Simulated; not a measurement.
CaMoO₄: field-gradient calculation

System: CaMoO₄ (12 atoms in the cell).
Method: DFT, PBE, plane waves, PAW, Ueff = 2 eV on Mo d, no spin polarisation.

Figures and captions count atoms from 1; the log counts them from 0 in places.

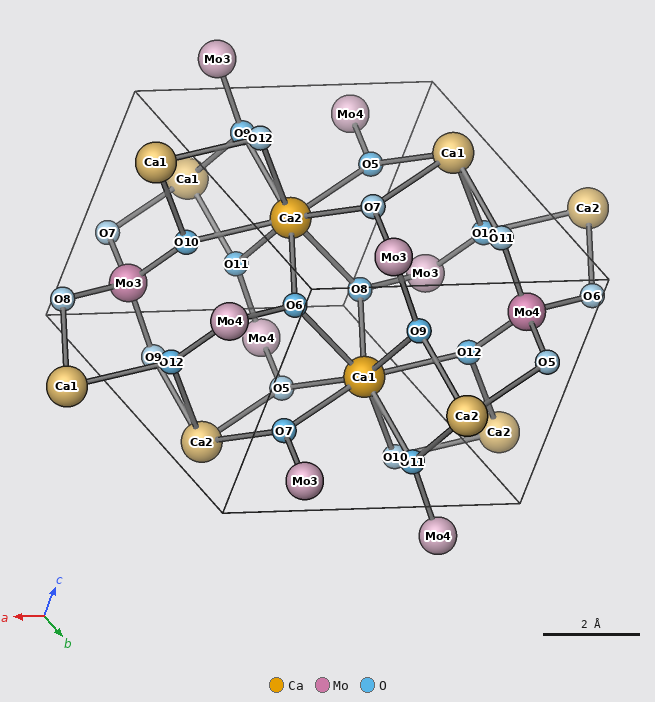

**Figure 1.** The structure as given in the input (ball-and-stick view of the cell of the calculation, seen at an oblique angle; neighbours outside the cell are drawn fainter; atoms are numbered from 1 in the order of the input).

Input file
```yaml
crystal:
  lattice:
    - [3.5559741365, -5.38415, 0.0]
    - [3.5559741365, 5.38415, 0.0]
    - [-3.5030698678, 0.0, 3.6154766133]
  atoms:
    - { symbol: Ca, position: [0.3753762742, 0.6246237258, 0.25] }
    - { symbol: Ca, position: [0.6246237258, 0.3753762742, 0.75] }
    - { symbol: Mo, position: [0.8736957061, 0.1263042939, 0.25] }
    - { symbol: Mo, position: [0.1263042939, 0.8736957061, 0.75] }
    - { symbol: O, position: [0.2768408498, 0.2058687251, 0.825213995] }
    - { symbol: O, position: [0.7941312749, 0.7231591502, 0.674786005] }
    - { symbol: O, position: [0.7231591502, 0.7941312749, 0.174786005] }
    - { symbol: O, position: [0.2058687251, 0.2768408498, 0.325213995] }
    - { symbol: O, position: [0.6193210872, 0.048342258, 0.8403614001] }
    - { symbol: O, position: [0.951657742, 0.3806789128, 0.6596385999] }
    - { symbol: O, position: [0.3806789128, 0.951657742, 0.1596385999] }
    - { symbol: O, position: [0.048342258, 0.6193210872, 0.3403614001] }
kpoints:
  mp_grid: { grid: [4, 4, 5] }
scf:
  occupations: { method: fermi_dirac, width: 0.02 }
hamiltonian:
  xc: pbe
  pseudopotentials: { kind: paw, frozen_core: stored }
  hubbard: { sites: [{ species: Mo, l: d, u_eff: 2.0 }], double_counting: fll }
output:
  forces: true
  stress: true
  populations: true
  efg: { quadrupole_moments_barn: { Ca: -0.0408, Mo: -0.022, O: -0.02558 } }
basis:
  ecutrho_ratio: 6
```

Launched with:
```bash
dft run input.yaml --threads 1 --pin off --max-ram 3072MiB --backend cpu --events-out ev --progress --plain --runs-dir out
```

What the program printed
```
Ca: projections on atomic orbitals take those of the free atom [Ne] 3s2 3p6 4s2, of charge +0.00 (hamiltonian.pseudopotentials.projection_atoms); the dataset's partial waves leave at most 2.9e-7 of an orbital's norm unspanned inside its sphere
Mo: projections on atomic orbitals take those of the free atom [Ar 3d10] 4s2 4p6 4d5 5s1, of charge +0.00 (hamiltonian.pseudopotentials.projection_atoms); the dataset's partial waves leave at most 6.0e-6 of an orbital's norm unspanned inside its sphere
O: projections on atomic orbitals take those of the free atom [He] 2s2 2p4, of charge +0.00 (hamiltonian.pseudopotentials.projection_atoms); the dataset's partial waves leave at most 1.9e-8 of an orbital's norm unspanned inside its sphere
Mo: output.efg is read without spin–orbit coupling, which moves field gradients at and beside such atoms by some per cent and up to a factor of two; PAW files take it under magnetization.noncollinear and magnetization.spin_orbit
Engine: dft, x86_64-unknown-linux-gnu
Pseudopotentials: kind: paw
Pseudopotential: Ca, paw, valence charge 10, recommended cutoff 420 eV (normal), Ca.paw
Pseudopotential: Mo, paw, valence charge 14, recommended cutoff 420 eV (normal), Mo.paw
Pseudopotential: O, paw, valence charge 6, recommended cutoff 420 eV (normal), O.paw
Functional definition: PBE
  parameter kappa = 0.804
  parameter beta = 0.06672455060314922
  exchange = pbe_x(kappa = kappa, mu = beta*pi^2/3)
  correlation = pbe_c(beta = beta)
Crystal: 12 atoms, lattice volume = 138.443 Å³
Basis set: ecut = 420 eV, 2695 PW (Γ), exchange–correlation on 108×108×90 points (8 copies of the dense FFT grid, shifted against one another)
Bands: 60, of which v1, the nominal top of the filled ones, is band 48 counted from 1 (47 counted from 0)
Symmetry: 4 space group operations
Space group: C2/c (ITA 15), of the structure as read, at distance tolerance 5.2e-5 Å
k-points: 27 of 80
Non-local potential: Ca, projectors of the file, l = 0: 3, l = 1: 2, l = 2: 2
Non-local potential: Mo, projectors of the file, l = 0: 3, l = 1: 2, l = 2: 2, l = 3: 1
Non-local potential: O, projectors of the file, l = 0: 2, l = 1: 2, l = 2: 1
PAW form: soft (Blöchl's): semilocal exchange-correlation on the pseudo side does not see the compensation charge
PAW one-centre angular grid: Ca, 110 points (default); XC on 64 Gauss nodes
PAW one-centre angular grid: Mo, 590 points (default); XC on 64 Gauss nodes
PAW one-centre angular grid: O, 110 points (default); XC on 64 Gauss nodes
Initial density: superposition of atomic densities (chi_scale 0.1, normalization cell, long waves of neutral atoms under a Hubbard term (reshape's long-wave potential 0.02 eV rms, cloud 2.42 Å wide))
Initial wavefunctions: pseudopotential atomic-orbital guess
Functional: x = pbe(κ = 0.804, μ = 0.2195149727645171), c = pbe(β = 0.06672455060314922)
SCF iter   1: F=—  HF=-18102.824458 eV  |F-HF|=—  |Δ(HF+E_count)|=         —  Δρ=1.39e-1  dr2=5.23e1  ethr=3.10e-3  ⟨swp⟩=9.6  Hψ=7912  notcnv=0
preconditioner: auto → Resta (q_TF=auto, 2.567 Å⁻¹)  ε∞=4.7  [insulator: Δε(μ)=4.631 eV  Ē_g=14.210 eV  σ=0.020 eV  W_gap=1.00  n_scr=36 (ndim 8)  ℏωp=27.5 eV  f_vac=0.000  D(μ)=0.00/eV (n_scr^D=0)  ε∞_Penn≈4.7]
SCF iter   2: F=—  HF=-18091.494124 eV  |F-HF|=—  |Δ(HF+E_count)|=    1.13e1  Δρ=6.06e-2  dr2=4.24e0  ethr=3.10e-3  ⟨swp⟩=3.4  Hψ=3581  notcnv=0  defer=216
SCF iter   3: F=—  HF=-18090.541012 eV  |F-HF|=—  |Δ(HF+E_count)|=   9.53e-1  Δρ=2.49e-2  dr2=1.28e0  ethr=3.10e-3  ⟨swp⟩=2.5  Hψ=2445  notcnv=0  defer=216
SCF iter   4: F=—  HF=-18090.284579 eV  |F-HF|=—  |Δ(HF+E_count)|=   2.56e-1  Δρ=1.04e-2  dr2=1.64e-1  ethr=1.33e-3  ⟨swp⟩=2.5  Hψ=3016  notcnv=0  defer=216
SCF iter   5: F=—  HF=-18090.276347 eV  |F-HF|=—  |Δ(HF+E_count)|=   8.23e-3  Δρ=4.41e-3  dr2=3.50e-2  ethr=1.71e-4  ⟨swp⟩=2.6  Hψ=2721  notcnv=0  defer=216
SCF iter   6: F=—  HF=-18090.274741 eV  |F-HF|=—  |Δ(HF+E_count)|=   1.61e-3  Δρ=1.63e-3  dr2=3.95e-3  ethr=3.64e-5  ⟨swp⟩=2.3  Hψ=2263  notcnv=0  defer=211
SCF iter   7: F=—  HF=-18090.275000 eV  |F-HF|=—  |Δ(HF+E_count)|=   2.59e-4  Δρ=9.46e-4  dr2=1.77e-3  ethr=4.12e-6  ⟨swp⟩=2.0  Hψ=2431  notcnv=0  defer=211
SCF iter   8: F=—  HF=-18090.274908 eV  |F-HF|=—  |Δ(HF+E_count)|=   9.20e-5  Δρ=3.52e-4  dr2=2.51e-4  ethr=1.84e-6  ⟨swp⟩=2.0  Hψ=1818  notcnv=0  defer=211
SCF iter   9: F=—  HF=-18090.274978 eV  |F-HF|=—  |Δ(HF+E_count)|=   7.01e-5  Δρ=9.68e-5  dr2=1.93e-5  ethr=2.61e-7  ⟨swp⟩=2.0  Hψ=2085  notcnv=0  defer=211
SCF iter  10: F=—  HF=-18090.275048 eV  |F-HF|=—  |Δ(HF+E_count)|=   6.96e-5  Δρ=1.47e-5  dr2=3.90e-7  ethr=2.01e-8  ⟨swp⟩=2.1  Hψ=1878  notcnv=0  defer=211
SCF iter  11: F=-18090.275048 eV  HF=-18090.275048 eV  |F-HF|=2.94e-9  |Δ(HF+E_count)|=   1.91e-7  Δρ=2.83e-6  dr2=8.08e-9  ethr=1.04e-10  ⟨swp⟩=15.4  Hψ=8693  notcnv=0
SCF 1 converged in 11 iterations: F = -18090.275048 eV  dr2 = 8.08e-9
  greatest PAW one-centre occupation: 0.999 electrons in one spin orbital (limit 2), on the Mo atom at site 3 (counted from 0), in its partial waves of l = 0
```

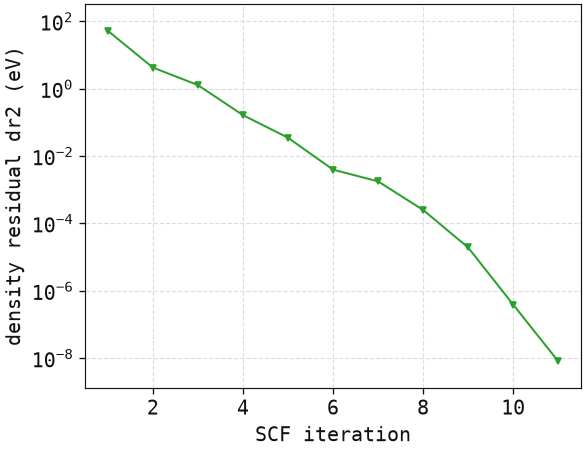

**Figure 2.** Convergence of the self-consistent field: density residual dr2 against the SCF iteration. The residual falls at every step.

```
SCF converged after 11 iterations
Free energy (F): -18090.275048 eV
Harris-Foulkes:  -18090.275048 eV  (|F-HF|=2.94e-9)
Internal energy: -18090.275048 eV  (E = F + TS)
E sigma→0 (E₀):  -18090.275048 eV
Fermi energy:    10.363326 eV
--- Per-component energies (eV) ---
  E_band       = -584.739758
  E_kinetic    = 2853.443713
  E_local      = -6247.771827  (includes V_loc(G=0)·N_el)
  E_nonlocal   = 793.074758
  E_hartree    = 2138.102255
  E_xc         = -1236.563532
  E_vxc        = -1559.751415  (∫ρ·V_xc dr)
  E_hubbard    = 4.815454  (on-site DFT+U / exact-exchange correction)
  E_vhub       = 1.547478  (the Hubbard potential's part of the band-sum identity)
  E_paw        = -9382.975408  (= ΣΔE_a)
  E_vpaw       = -701.494466  (= ΣTr[D̂ρ^β])
  E_aug_tail   = 0.004289  (compensation charges beyond the density's cutoff)
  E_ewald      = -7012.404749
  E_smearing   = -0.000000  (= −TS)
  E_closure    = 0.000000  (closes the sum)
  Σ components = -18090.275048   (vs F -18090.275048, Δ=0.00e0)
--- Forces (eV/Å), atoms counted from 1 ---
  atom   1  Ca     0.00000000     0.00028377     0.00000000
  atom   2  Ca     0.00000000    -0.00028377     0.00000000
  atom   3  Mo     0.00000000     0.00041625     0.00000000
  atom   4  Mo     0.00000000    -0.00041625     0.00000000
  atom   5  O      0.01425382     0.01147575    -0.00301779
  atom   6  O     -0.01425382     0.01147575     0.00301779
  atom   7  O     -0.01425382    -0.01147575     0.00301779
  atom   8  O      0.01425382    -0.01147575    -0.00301779
  atom   9  O     -0.00183782     0.00843718    -0.01557185
  atom  10  O      0.00183782     0.00843718     0.01557185
  atom  11  O      0.00183782    -0.00843718     0.01557185
  atom  12  O     -0.00183782    -0.00843718    -0.01557185
  max |Σ_I F_I| component: 5.20e-18 eV/Å
--- Stress (GPa, compression-positive) ---
       16.951631       0.000000      -1.314601
        0.000000      16.830025       0.000000
       -1.314601       0.000000      14.618225
  P = ⅓ Tr σ = 16.1333 GPa (161.333 kbar)
--- PAW observables at the nuclei: V_zz in 10²¹ V/m², potentials from the cell's mean, atoms counted from 1 ---
  atom   1  Ca V_zz =    -1.180784   η = 0.8311   by run symmetry: allowed   C_q = +1.1649 MHz
            electrostatic potential = -2219.107854 V   contact ρ = none
  atom   2  Ca V_zz =    -1.180784   η = 0.8311   by run symmetry: allowed   C_q = +1.1649 MHz
            electrostatic potential = -2219.107854 V   contact ρ = none
  atom   3  Mo V_zz =    +6.222006   η = 0.4195   by run symmetry: allowed   C_q = -3.3098 MHz
            electrostatic potential = -6348.805669 V   contact ρ = none
  atom   4  Mo V_zz =    +6.222006   η = 0.4195   by run symmetry: allowed   C_q = -3.3098 MHz
            electrostatic potential = -6348.805669 V   contact ρ = none
  atom   5  O  V_zz =    +2.718452   η = 0.3385   by run symmetry: allowed   C_q = -1.6814 MHz
            electrostatic potential = -625.326358 V   contact ρ = none
  atom   6  O  V_zz =    +2.718452   η = 0.3385   by run symmetry: allowed   C_q = -1.6814 MHz
            electrostatic potential = -625.326358 V   contact ρ = none
  atom   7  O  V_zz =    +2.718452   η = 0.3385   by run symmetry: allowed   C_q = -1.6814 MHz
            electrostatic potential = -625.326358 V   contact ρ = none
  atom   8  O  V_zz =    +2.718452   η = 0.3385   by run symmetry: allowed   C_q = -1.6814 MHz
            electrostatic potential = -625.326358 V   contact ρ = none
  atom   9  O  V_zz =    +2.827439   η = 0.2989   by run symmetry: allowed   C_q = -1.7488 MHz
            electrostatic potential = -625.341850 V   contact ρ = none
  atom  10  O  V_zz =    +2.827439   η = 0.2989   by run symmetry: allowed   C_q = -1.7488 MHz
            electrostatic potential = -625.341850 V   contact ρ = none
  atom  11  O  V_zz =    +2.827439   η = 0.2989   by run symmetry: allowed   C_q = -1.7488 MHz
            electrostatic potential = -625.341850 V   contact ρ = none
  atom  12  O  V_zz =    +2.827439   η = 0.2989   by run symmetry: allowed   C_q = -1.7488 MHz
            electrostatic potential = -625.341850 V   contact ρ = none
--- Band table (eV; the first three rows and the last of 27) ---
  k-point 0: bands = ["-52.5246", "-52.5197", "-28.2629", "-28.2291", "-26.8373", "-26.8212", "-26.8210", "-26.8179", "-26.8066", "-26.7553", "-10.0595", "-9.7397", "-9.7272", "-9.6783", "-9.6772", "-9.3738", "-8.8109", "-7.5639", "-7.3305", "-7.2278", "-7.1739", "-7.1665", "-7.0893", "-7.0704", "3.5796", "3.9262", "3.9263", "3.9665", "4.1524", "4.4310", "5.0673", "5.4232", "5.5294", "5.5952", "5.6354", "6.1512", "6.4790", "6.5778", "6.9821", "7.2062", "7.2668", "7.3996", "7.4577", "7.5126", "8.1240", "8.3121", "8.6633", "8.6796", "12.0120", "12.3889", "12.6348", "12.8230", "14.3868", "14.5555", "14.6263", "14.7465", "14.8539", "15.6387", "15.6939", "16.4790"]
  k-point 1: bands = ["-52.5240", "-52.5201", "-28.2603", "-28.2323", "-26.8381", "-26.8316", "-26.8203", "-26.8082", "-26.8019", "-26.7587", "-10.0589", "-9.8240", "-9.7971", "-9.7124", "-9.6708", "-9.3568", "-8.3758", "-7.6223", "-7.4275", "-7.3229", "-7.2799", "-7.2656", "-7.0431", "-6.9631", "3.6388", "3.7468", "4.0008", "4.2794", "4.4064", "4.7287", "4.9985", "5.1891", "5.2055", "5.5852", "5.6175", "6.2843", "6.4161", "6.6709", "6.8550", "7.0690", "7.3772", "7.4011", "7.5567", "7.5819", "8.1681", "8.2245", "8.3145", "8.5279", "12.1337", "12.4917", "12.6429", "12.7967", "14.1450", "14.3277", "14.5401", "14.7096", "15.1332", "15.6759", "16.4089", "16.7626"]
  k-point 2: bands = ["-52.5227", "-52.5213", "-28.2511", "-28.2400", "-26.8395", "-26.8381", "-26.8177", "-26.8122", "-26.7843", "-26.7688", "-10.0159", "-9.9225", "-9.8078", "-9.7160", "-9.5271", "-9.3965", "-7.9500", "-7.8726", "-7.7508", "-7.4744", "-7.3283", "-7.2238", "-6.9233", "-6.8749", "3.7201", "3.9072", "4.0952", "4.3475", "4.6190", "4.6680", "4.9722", "5.2925", "5.4135", "5.5568", "5.6869", "6.3289", "6.6494", "6.6558", "6.7668", "7.0344", "7.1651", "7.3952", "7.4582", "7.6279", "7.7768", "7.9883", "8.2836", "8.2970", "12.2111", "12.3256", "12.6539", "12.7547", "14.0341", "14.2493", "14.5077", "14.7914", "15.2085", "15.3970", "16.8812", "17.0245"]
  k-point 26: bands = ["-52.5220", "-52.5220", "-28.2458", "-28.2454", "-26.8378", "-26.8283", "-26.8272", "-26.8189", "-26.7744", "-26.7738", "-10.0035", "-9.9757", "-9.8296", "-9.7126", "-9.4561", "-9.3932", "-7.9773", "-7.9322", "-7.5598", "-7.4711", "-7.3500", "-7.2863", "-6.9323", "-6.9139", "3.7748", "3.8572", "4.0003", "4.3807", "4.6413", "4.7073", "5.0904", "5.2362", "5.4817", "5.4921", "6.1303", "6.1469", "6.2765", "6.6709", "6.7444", "6.9453", "7.2065", "7.2980", "7.5089", "7.5580", "7.9651", "7.9775", "8.2621", "8.3428", "12.2195", "12.3508", "12.6601", "12.6691", "14.2233", "14.2436", "14.6031", "14.8619", "15.1329", "15.2083", "16.8690", "16.9635"]
Occupation matrices written to [file]
--- Löwdin populations: 12 sites ---
  site symbol       q [e]
     0     Ca      8.2944
     1     Ca      8.2944
     2     Mo     12.3706
     3     Mo     12.3706
     4      O      6.7333
     5      O      6.7333
     6      O      6.7333
     7      O      6.7333
     8      O      6.7402
     9      O      6.7402
    10      O      6.7402
    11      O      6.7402
  spilling = 0.008081 (of n_electrons = 96.000000)
```

File populations.tsv
```
# site	symbol	l	j	q
# orbitals = lowdin
# n_electrons = 96.000000
# spilling = 0.008081
# projection_atom_Ca: [Ne] 3s2 3p6 4s2
# projection_atom_Mo: [Ar 3d10] 4s2 4p6 4d5 5s1
# projection_atom_O: [He] 2s2 2p4
0	Ca	0_3S	-	1.984458
0	Ca	0_4S	-	0.326852
0	Ca	1_3P	-	5.983128
1	Ca	0_3S	-	1.984458
1	Ca	0_4S	-	0.326852
1	Ca	1_3P	-	5.983128
2	Mo	0_4S	-	1.965189
2	Mo	0_5S	-	0.390439
2	Mo	1_4P	-	5.954351
2	Mo	2_4D	-	4.060628
3	Mo	0_4S	-	1.965189
3	Mo	0_5S	-	0.390439
3	Mo	1_4P	-	5.954351
3	Mo	2_4D	-	4.060628
4	O	0_2S	-	1.805980
4	O	1_2P	-	4.927340
5	O	0_2S	-	1.805980
5	O	1_2P	-	4.927340
6	O	0_2S	-	1.805980
6	O	1_2P	-	4.927340
7	O	0_2S	-	1.805980
7	O	1_2P	-	4.927340
8	O	0_2S	-	1.806054
8	O	1_2P	-	4.934168
9	O	0_2S	-	1.806054
9	O	1_2P	-	4.934168
10	O	0_2S	-	1.806054
10	O	1_2P	-	4.934168
11	O	0_2S	-	1.806054
11	O	1_2P	-	4.934168
```

Results in brief

- outcome: converged
- space group (tolerance 0.01 Å): C2/c (15)
- electrons treated: 96
- free energy: −18090.2750 eV
- Fermi energy: 10.363 eV
- gap on the k-point mesh: 3.31 eV
- pressure: 16.13 GPa
- field gradient V_zz (10²¹ V/m²): Ca −1.18, Ca −1.18, Mo 6.22, Mo 6.22, O 2.72, O 2.72, O 2.72, O 2.72 (the first 8 of 12 sites)
- largest force (length of the vector), held atoms and coordinates included: 0.019 eV/Å
- hardware: 1 thread of AMD EPYC (Zen 3), 189 GiB of memory available, shared host
- wall time: 50 s
- peak memory: 0.7 GiB

Notes

Settings chosen away from the usual ones: hamiltonian.hubbard = {"sites": [{"species": "Mo", "l": "d", "u_eff": 2.0}], "double_counting": "fll"}, basis.ecutrho_ratio = 6. The program warns: the field gradients leave out spin–orbit coupling. The cell is under a pressure of 16.1 GPa at this level, so it is not at its equilibrium volume.
